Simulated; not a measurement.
# CHAl (triplet): from Hartree-Fock to the top rungs at distance Al1–H3 = 3.473 Å, 6-31G, part 2 of 2

Gaussian basis; 6-31G, core rule «outside noble gas», up to 6 orbitals frozen. Earlier steps stand in the parts before.

### Step 11. CCSDTQ on UHF

in.yaml

```yaml
crystal:
  periodic: [false, false, false]
  atoms:
    - {symbol: Al, position_ang: [0.000000, 0.000000, -0.518933]}
    - {symbol: C, position_ang: [0.000000, 0.000000, -2.435133]}
    - {symbol: H, position_ang: [0.000000, 0.000000, 2.954067]}
basis:
  gaussian: {orbitals: 6-31G}
magnetization: {spin_polarized: true, initial_magnetization: 2}
correlation: {method: ccsdtq, electrons: outside_noble_gas}
```

Run with:

```sh
dft run in.yaml --threads 1 --pin off --events-out ev --progress --plain --max-ram 2393MiB
```

Output, cut to the lines that bear on the results:

```text
Functional definition: HF
  name "HF"
  cite "Fock, Z. Phys. 61, 126 (1930) doi:10.1007/BF01340294"
  parent pbe
[...]
499 factors; integrals over basis functions are off by at most 8.0e-8 eV
[...]
mean field -7622.21377223 eV, -280.1111896074 hartree, gradient 1.7e-6 eV, S^2 3.000463; 23 other end points of the search recorded, 0 dependent functions left out
determinant -7622.21377223 eV, -280.1111896074 hartree, with singles and doubles -7624.44500946 eV, -280.1931860634 hartree
determinant -7621.02973488 eV, -280.0676770373 hartree, with singles and doubles -7623.64323973 eV, -280.1637215691 hartree
determinant -7620.94797606 eV, -280.0646724560 hartree, with singles and doubles -7623.09938756 eV, -280.1437353706 hartree
determinant -7620.89140737 eV, -280.0625935951 hartree, with singles and doubles -7623.59983875 eV, -280.1621266123 hartree
[...]
determinant -7619.19274210 eV, -280.0001687977 hartree, with singles and doubles -7622.08272198 eV, -280.1063735995 hartree
determinant -7619.04023512 eV, -279.9945642697 hartree, with singles and doubles -7623.05695934 eV, -280.1421761621 hartree
determinant -7618.95550501 eV, -279.9914504958 hartree, with singles and doubles -7621.49092160 eV, -280.0846253365 hartree
determinant -7618.38238407 eV, -279.9703886894 hartree, with singles and doubles -7622.39341854 eV, -280.1177914876 hartree
6 core orbitals not correlated: weight in the atoms' cores, before any rotation towards them, 1.000 or more for the frozen orbitals, at most 0.000 for the correlated occupied ones
reference -7622.21377223 eV, -280.1111896074 hartree; 5, 3 occupied and 13, 15 virtual orbitals, 499 factors
second order -1.52462265 eV of doubles, -0.00000000 eV of singles
cycle   1  -1.89663315 eV  change   -3.7e-1 eV  update   8.2e-2
[...]
cycle  61  -2.33461866 eV  change   -5.2e-7 eV  update   3.1e-7
Total energy: -7624.54839089 eV, -280.1969852606 hartree
```

It took 51 s on 1 thread of Arm Neoverse V1, shared host.

From the report: ⟨S²⟩ of the determinant 3.000 (pure triplet: 2.00); correlation -2.3346 eV; T1 0.052; largest double amplitude 0.18. The determinant is far from a pure spin state, so its energy mixes those of several spin states (harmless only where they are near-degenerate, as at dissociation).

### Step 12. CASSCF and MRCISD+Q, 4 electrons in 4 orbitals

Edit in.yaml of step 11 so:

```diff
@@ -8,3 +8,3 @@
   gaussian: {orbitals: 6-31G}
-magnetization: {spin_polarized: true, initial_magnetization: 2}
-correlation: {method: ccsdtq, electrons: outside_noble_gas}
+magnetization: {spin_polarized: false, initial_magnetization: 2}
+correlation: {method: fic_mrcisd_q, electrons: outside_noble_gas, active_space: {window: {electrons: 4, orbitals: 4}}}
```

Launched as before.

Output, cut to the lines that bear on the results:

```text
Functional definition: HF
  name "HF"
  cite "Fock, Z. Phys. 61, 126 (1930) doi:10.1007/BF01340294"
  parent pbe
[...]
297 factors; integrals over basis functions are off by at most 2.4e-4 eV
[...]
mean field -7619.66388040 eV, -280.0174828108 hartree, gradient 7.1e-7 eV, S^2 2.000000; 17 other end points of the search recorded, 0 dependent functions left out
reference -7619.66388040 eV, -280.0174828108 hartree; 11, 9 occupied and 13, 15 virtual orbitals, 297 factors
state -7622.17080279 eV, -280.1096105096 hartree
contracted CI cycle   1: correlation 0.00000000 eV, 0.0000000000 hartree, residual 8.76e0 eV
contracted CI cycle   2: correlation -1.96253773 eV, -0.0721219313 hartree, residual 1.94e0 eV
contracted CI cycle   3: correlation -2.10734083 eV, -0.0774433471 hartree, residual 9.94e-1 eV
[...]
contracted CI cycle  21: correlation -2.09282824 eV, -0.0769100192 hartree, residual 2.97e-4 eV
contracted CI cycle  22: correlation -2.09282824 eV, -0.0769100194 hartree, residual 3.12e-4 eV
contracted CI cycle  23: correlation -2.09282825 eV, -0.0769100196 hartree, residual 2.82e-4 eV
contracted CI cycle  24: correlation -2.09282825 eV, -0.0769100197 hartree, residual 2.51e-4 eV
contracted CI cycle  25: correlation -2.09282826 eV, -0.0769100198 hartree, residual 1.67e-4 eV
contracted CI cycle  26: correlation -2.09282826 eV, -0.0769100198 hartree, residual 8.62e-5 eV
contracted CI cycle  27: correlation -2.09282826 eV, -0.0769100198 hartree, residual 3.75e-5 eV
state -7620.15765181 eV, -280.0356285755 hartree; corrected -7622.51478658 eV, -280.1222516807 hartree
state -7622.17080279 eV, -280.1096105096 hartree; corrected -7624.56710013 eV, -280.1976728126 hartree
the orbitals are reached from a further start. From the first start the search ends at -7620.15740210 eV, -280.0356193990 hartree
Total energy: -7624.56710013 eV, -280.1976728126 hartree
```

It took 1.3 s on 1 thread of Arm Neoverse V1, shared host.

From the report: 10 determinants; active occupations 1.09, 1.00, 1.00, 0.91.

### Step 13. CASSCF and NEVPT2, 4 electrons in 4 orbitals

Edit in.yaml of step 12 so:

```diff
@@ -9,2 +9,2 @@
 magnetization: {spin_polarized: false, initial_magnetization: 2}
-correlation: {method: fic_mrcisd_q, electrons: outside_noble_gas, active_space: {window: {electrons: 4, orbitals: 4}}}
+correlation: {method: sc_nevpt2, electrons: outside_noble_gas, active_space: {window: {electrons: 4, orbitals: 4}}}
```

The command is unchanged.

Output, cut to the lines that bear on the results:

```text
Functional definition: HF
  name "HF"
  cite "Fock, Z. Phys. 61, 126 (1930) doi:10.1007/BF01340294"
  parent pbe
[...]
297 factors; integrals over basis functions are off by at most 2.4e-4 eV
[...]
mean field -7619.66388040 eV, -280.0174828108 hartree, gradient 7.1e-7 eV, S^2 2.000000; 17 other end points of the search recorded, 0 dependent functions left out
reference -7619.66388040 eV, -280.0174828108 hartree; 11, 9 occupied and 13, 15 virtual orbitals, 297 factors
state -7622.17080279 eV, -280.1096105096 hartree
state -7622.17080279 eV, -280.1096105096 hartree; corrected -7623.67214741 eV, -280.1647839067 hartree
state -7620.15765181 eV, -280.0356285755 hartree
state -7620.15765181 eV, -280.0356285755 hartree; corrected -7621.63169174 eV, -280.0897985441 hartree
state -7622.17080279 eV, -280.1096105096 hartree; corrected -7623.67214741 eV, -280.1647839067 hartree
the orbitals are reached from a further start. From the first start the search ends at -7620.15740210 eV, -280.0356193990 hartree
Total energy: -7623.67214741 eV, -280.1647839067 hartree
```

Run time: 0.84 s. Hardware: 1 thread of Arm Neoverse V1, shared host.

From the report: 10 determinants; active occupations 1.09, 1.00, 1.00, 0.91.

### Step 14. CASSCF and MRCISD+Q, 8 electrons in 9 orbitals

Edit in.yaml of step 13 so:

```diff
@@ -9,2 +9,2 @@
 magnetization: {spin_polarized: false, initial_magnetization: 2}
-correlation: {method: sc_nevpt2, electrons: outside_noble_gas, active_space: {window: {electrons: 4, orbitals: 4}}}
+correlation: {method: fic_mrcisd_q, electrons: outside_noble_gas, active_space: {window: {electrons: 8, orbitals: 9}, shells: [{species: Al, l: s, shell: 3}, {species: Al, l: p, shell: 3}, {species: C, l: s, shell: 2}, {species: C, l: p, shell: 2}, {species: H, l: s, shell: 1}]}}
```

The command is unchanged.

Output, cut to the lines that bear on the results:

```text
Functional definition: HF
  name "HF"
  cite "Fock, Z. Phys. 61, 126 (1930) doi:10.1007/BF01340294"
  parent pbe
[...]
499 factors; integrals over basis functions are off by at most 8.0e-8 eV
[...]
mean field -7619.66399769 eV, -280.0174871213 hartree, gradient 7.1e-7 eV, S^2 2.000000; 17 other end points of the search recorded, 0 dependent functions left out
reference -7619.66399769 eV, -280.0174871213 hartree; 11, 9 occupied and 13, 15 virtual orbitals, 499 factors
state -7623.56768132 eV, -280.1609448487 hartree
contracted CI cycle   1: correlation 0.00000000 eV, 0.0000000000 hartree, residual 6.58e0 eV
contracted CI cycle   2: correlation -0.90027416 eV, -0.0330844651 hartree, residual 1.45e0 eV
contracted CI cycle   3: correlation -0.94314476 eV, -0.0346599307 hartree, residual 3.39e-1 eV
contracted CI cycle   4: correlation -0.94555632 eV, -0.0347485538 hartree, residual 8.80e-2 eV
contracted CI cycle   5: correlation -0.94573061 eV, -0.0347549588 hartree, residual 2.29e-2 eV
contracted CI cycle   6: correlation -0.94574263 eV, -0.0347554007 hartree, residual 6.31e-3 eV
contracted CI cycle   7: correlation -0.94574350 eV, -0.0347554327 hartree, residual 1.61e-3 eV
contracted CI cycle   8: correlation -0.94574356 eV, -0.0347554347 hartree, residual 4.23e-4 eV
state -7623.56768132 eV, -280.1609448487 hartree; corrected -7624.53743611 eV, -280.1965826798 hartree
Total energy: -7624.53743611 eV, -280.1965826798 hartree
Checks for a lower state left out: starts, orbital_swaps
```

It took 5 s on 1 thread of Arm Neoverse V1, shared host; peak memory 0.32 GiB.

From the report: 3,880 determinants; active occupations 1.98, 1.90, 1.14, 0.99, 0.99, 0.88, 0.06, 0.06, 0.02.

### Step 15. CASSCF and NEVPT4(SD), 8 electrons in 9 orbitals

in.yaml

```yaml
crystal:
  periodic: [false, false, false]
  atoms:
    - {symbol: Al, position_ang: [0.000000, 0.000000, -0.518933]}
    - {symbol: C, position_ang: [0.000000, 0.000000, -2.435133]}
    - {symbol: H, position_ang: [0.000000, 0.000000, 2.954067]}
basis:
  gaussian: {orbitals: 6-31G}
magnetization: {spin_polarized: false, initial_magnetization: 2}
correlation: {method: fic_nevpt4_sd, electrons: outside_noble_gas, active_space: {window: {electrons: 8, orbitals: 9}, shells: [{species: Al, l: s, shell: 3}, {species: Al, l: p, shell: 3}, {species: C, l: s, shell: 2}, {species: C, l: p, shell: 2}, {species: H, l: s, shell: 1}]}}
```

Launched as before.

Output, cut to the lines that bear on the results:

```text
Functional definition: HF
  name "HF"
  cite "Fock, Z. Phys. 61, 126 (1930) doi:10.1007/BF01340294"
  parent pbe
[...]
499 factors; integrals over basis functions are off by at most 8.0e-8 eV
[...]
mean field -7619.66399769 eV, -280.0174871213 hartree, gradient 7.1e-7 eV, S^2 2.000000; 17 other end points of the search recorded, 0 dependent functions left out
reference -7619.66399769 eV, -280.0174871213 hartree; 11, 9 occupied and 13, 15 virtual orbitals, 499 factors
state -7623.56768132 eV, -280.1609448487 hartree
state -7623.56768132 eV, -280.1609448487 hartree; corrected -7624.50892129 eV, -280.1955347797 hartree
Total energy: -7624.50892129 eV, -280.1955347797 hartree
Checks for a lower state left out: starts, orbital_swaps
```

It took 4.7 s on 1 thread of Arm Neoverse V1, shared host; peak memory 0.32 GiB.

From the report: 3,880 determinants; active occupations 1.98, 1.90, 1.14, 0.99, 0.99, 0.88, 0.06, 0.06, 0.02.

### Step 16. CASSCF and NEVPT2, 8 electrons in 9 orbitals

in.yaml

```yaml
crystal:
  periodic: [false, false, false]
  atoms:
    - {symbol: Al, position_ang: [0.000000, 0.000000, -0.518933]}
    - {symbol: C, position_ang: [0.000000, 0.000000, -2.435133]}
    - {symbol: H, position_ang: [0.000000, 0.000000, 2.954067]}
basis:
  gaussian: {orbitals: 6-31G}
magnetization: {spin_polarized: false, initial_magnetization: 2}
correlation: {method: sc_nevpt2, electrons: outside_noble_gas, active_space: {window: {electrons: 8, orbitals: 9}, shells: [{species: Al, l: s, shell: 3}, {species: Al, l: p, shell: 3}, {species: C, l: s, shell: 2}, {species: C, l: p, shell: 2}, {species: H, l: s, shell: 1}]}}
```

The command is unchanged.

Output, cut to the lines that bear on the results:

```text
Functional definition: HF
  name "HF"
  cite "Fock, Z. Phys. 61, 126 (1930) doi:10.1007/BF01340294"
  parent pbe
[...]
499 factors; integrals over basis functions are off by at most 8.0e-8 eV
[...]
mean field -7619.66399769 eV, -280.0174871213 hartree, gradient 7.1e-7 eV, S^2 2.000000; 17 other end points of the search recorded, 0 dependent functions left out
reference -7619.66399769 eV, -280.0174871213 hartree; 11, 9 occupied and 13, 15 virtual orbitals, 499 factors
state -7623.56768132 eV, -280.1609448487 hartree
state -7623.56768132 eV, -280.1609448487 hartree; corrected -7624.28487799 eV, -280.1873013401 hartree
Total energy: -7624.28487799 eV, -280.1873013401 hartree
Checks for a lower state left out: starts, orbital_swaps
```

Wall time 3.7 s (1 thread of Arm Neoverse V1, shared host).

From the report: 3,880 determinants; active occupations 1.98, 1.90, 1.14, 0.99, 0.99, 0.88, 0.06, 0.06, 0.02.

### Step 17. Full CI

in.yaml

```yaml
crystal:
  periodic: [false, false, false]
  atoms:
    - {symbol: Al, position_ang: [0.000000, 0.000000, -0.518933]}
    - {symbol: C, position_ang: [0.000000, 0.000000, -2.435133]}
    - {symbol: H, position_ang: [0.000000, 0.000000, 2.954067]}
basis:
  gaussian: {orbitals: 6-31G}
magnetization: {spin_polarized: false, initial_magnetization: 2}
correlation: {method: fci, electrons: outside_noble_gas}
```

Same command.

Output, cut to the lines that bear on the results:

```text
Functional definition: HF
  name "HF"
  cite "Fock, Z. Phys. 61, 126 (1930) doi:10.1007/BF01340294"
  parent pbe
[...]
499 factors; integrals over basis functions are off by at most 8.0e-8 eV
[...]
mean field -7619.66399769 eV, -280.0174871213 hartree, gradient 7.1e-7 eV, S^2 2.000000; 17 other end points of the search recorded, 0 dependent functions left out
[...]
determinant -7619.66399769 eV, -280.0174871213 hartree, with singles and doubles -7622.32190538 eV, -280.1151634273 hartree
determinant -7619.45950296 eV, -280.0099720787 hartree, with singles and doubles -7622.56401270 eV, -280.1240607074 hartree
determinant -7619.13756643 eV, -279.9981411293 hartree, with singles and doubles -7623.17475370 eV, -280.1465050249 hartree
determinant -7618.18133136 eV, -279.9630001386 hartree, with singles and doubles -7623.13590422 eV, -280.1450773330 hartree
determinant -7619.13756643 eV, -279.9981411293 hartree, with singles and doubles -7623.18366346 eV, -280.1468324529 hartree
determinant -7618.18133136 eV, -279.9630001386 hartree, with singles and doubles -7624.37247015 eV, -280.1905202926 hartree
unrestricted determinant -7622.21377223 eV, -280.1111896074 hartree, S^2 3.0005
6 core orbitals not correlated: weight in the atoms' cores, before any rotation towards them, 1.000 or more for the frozen orbitals, at most 0.000 for the correlated occupied ones
reference -7619.66399769 eV, -280.0174871213 hartree; 5, 3 occupied and 13, 15 virtual orbitals, 499 factors
state -7624.54825704 eV, -280.1969803417 hartree
6 core orbitals not correlated: weight in the atoms' cores, before any rotation towards them, 1.000 or more for the frozen orbitals, at most 0.000 for the correlated occupied ones
state -7624.54866609 eV, -280.1969953740 hartree
Total energy: -7624.54866609 eV, -280.1969953740 hartree
```

Run time: 68 s. Hardware: 1 thread of Arm Neoverse V1, shared host; peak memory 0.36 GiB.

From the report: 2,340,352 determinants, symmetry A2.

### Step 18. Natural occupations

Natural occupations of the FCI state about the gap (report; correlated orbitals 1 to 10): 1.967, 1.883, 1.153, 0.982, 0.982, 0.858, 0.056, 0.056, 0.029, 0.010. The count of effectively unpaired electrons, Σ n²(2 − n)², is 3.99; a single determinant of this spin has 2.

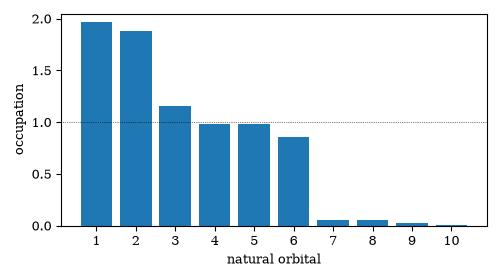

Natural occupations of the FCI state.

### Step 19. The ladder

The yardstick is full CI for this spin, exact in this basis with these frozen cores. Rows without a time come out of other runs: HF, MP2 and CCSD of CCSD(T), CCSDT of CCSDT(Q), CASSCF and MRCISD of the multireference runs. The times of RCCSD(T), UCCSD(T) include forces.

Differences are taken before rounding.

| method | energy from the lowest RHF (meV) | from FCI (meV) | time |
| --- | --- | --- | --- |
| UHF | -2549.8 | +2335.0 |  |
| RMP2 | -5765.6 | -880.8 |  |
| UMP2 | -4074.4 | +810.4 |  |
| CISD | -3402.2 | +1482.6 | 1.1 s |
| RCCSD | -4741.5 | +143.3 |  |
| UCCSD | -4782.4 | +102.4 |  |
| RCCSD(T) | -4921.9 | -37.1 | 2.9 s |
| UCCSD(T) | -4842.7 | +42.1 | 2.3 s |
| BCCD(T) | -4840.0 | +44.8 | 2.4 s |
| RCCSDT | -4857.1 | +27.7 |  |
| UCCSDT | -4872.5 | +12.3 |  |
| CISDTQ | -4847.0 | +37.8 | 7 s |
| RCCSDT(Q) | -4892.3 | -7.5 | 7.5 s |
| UCCSDT(Q) | -4881.1 | +3.7 | 7.5 s |
| RCCSDTQ | -4883.0 | +1.8 | 2.4 min |
| UCCSDTQ | -4884.5 | +0.3 | 51 s |
| CASSCF pair | -2506.9 | +2377.9 |  |
| NEVPT2 pair | -4008.3 | +876.5 | 0.84 s |
| MRCISD pair | -4662.8 | +221.9 |  |
| MRCISD+Q pair | -4903.2 | -18.4 | 1.3 s |
| CASSCF valence | -3903.8 | +981.0 |  |
| NEVPT2 valence | -4621.0 | +263.8 | 3.7 s |
| NEVPT4(SD) valence | -4845.0 | +39.7 | 4.7 s |
| MRCISD valence | -4849.5 | +35.2 |  |
| MRCISD+Q valence | -4873.6 | +11.2 | 5 s |
| FCI | -4884.8 | 0 | 68 s |

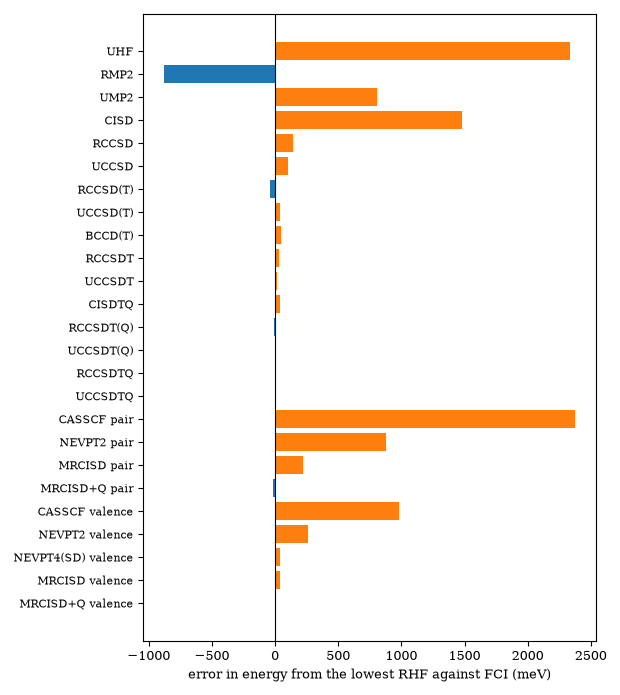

Deviations from FCI, method by method.

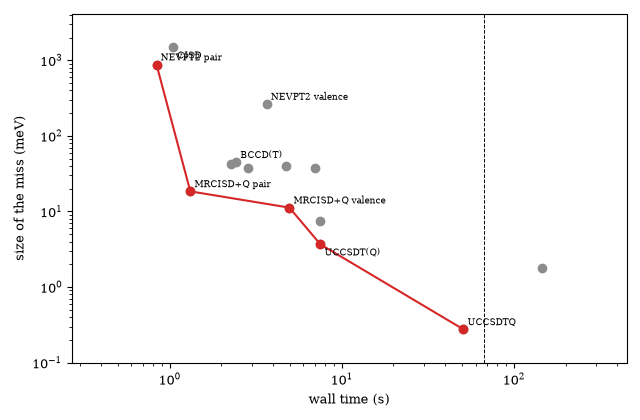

Accuracy for the time spent; red marks the levels that beat every quicker one drawn (of those quicker than the yardstick), and the dashed line is the time of FCI. Only those levels and the largest misses are named. Times are from a shared host.

Left out of the table: RHF (another determinant or state than the rows shown).

The program flags RCCSD(T), BCCD(T), RCCSDT(Q), RCCSDTQ as in doubt (see the logs), so those rows may rest on another solution; read them beside their warnings.

### Step 20. Outcome

What follows sums up all 2 parts.

| quantity | value |
| --- | --- |
| FCI below the RHF energy | -4.8848 eV |
| RMP2 from FCI | -880.8 meV |
| UMP2 from FCI | +810.4 meV |
| RCCSD from FCI | +143.3 meV |
| RCCSD(T) from FCI | -37.1 meV |
| UCCSD(T) from FCI | +42.1 meV |
| RCCSDT(Q) from FCI | -7.5 meV |
| UCCSDT(Q) from FCI | +3.7 meV |
| NEVPT2 pair from FCI | +876.5 meV |
| MRCISD+Q pair from FCI | -18.4 meV |
| NEVPT2 valence from FCI | +263.8 meV |
| levels within 1 kcal/mol (43 meV) | RCCSD(T), UCCSD(T), RCCSDT, UCCSDT, CISDTQ, RCCSDT(Q), UCCSDT(Q), RCCSDTQ, UCCSDTQ, MRCISD+Q pair, NEVPT4(SD) valence, MRCISD valence, MRCISD+Q valence |
| T1 diagnostic | 0.305 |
| effectively unpaired electrons | 3.99 |

**Reading.** RCCSD(T) misses by -37.1 meV, 0.8 % of the correlation energy. CCSD(T) misses by -37.1 meV on the restricted determinant and by +42.1 meV on the unrestricted one; the two need not hold the same state or core. RMP2, RCCSD(T), RCCSDT(Q), MRCISD+Q pair fall below full CI, which methods that aren't variational can do. With 4.0 effectively unpaired electrons against 2 the state is strongly multireference. Coupled cluster on one determinant still stays close here. Of the multireference levels listed MRCISD+Q valence comes nearest in total energy (+11.2 meV), which doesn't show that its space is the better one. Coupled cluster took another determinant than the lowest Hartree-Fock one. These misses are within one basis, not against nature; the frozen cores of restricted and unrestricted runs differ, which can shift their rows.

UCCSDTQ reaches 0.3 meV from the reference in 51 s, where FCI took 68 s; the quickest level in the cost chart, NEVPT2 pair, takes 0.84 s and misses by 876.5 meV.
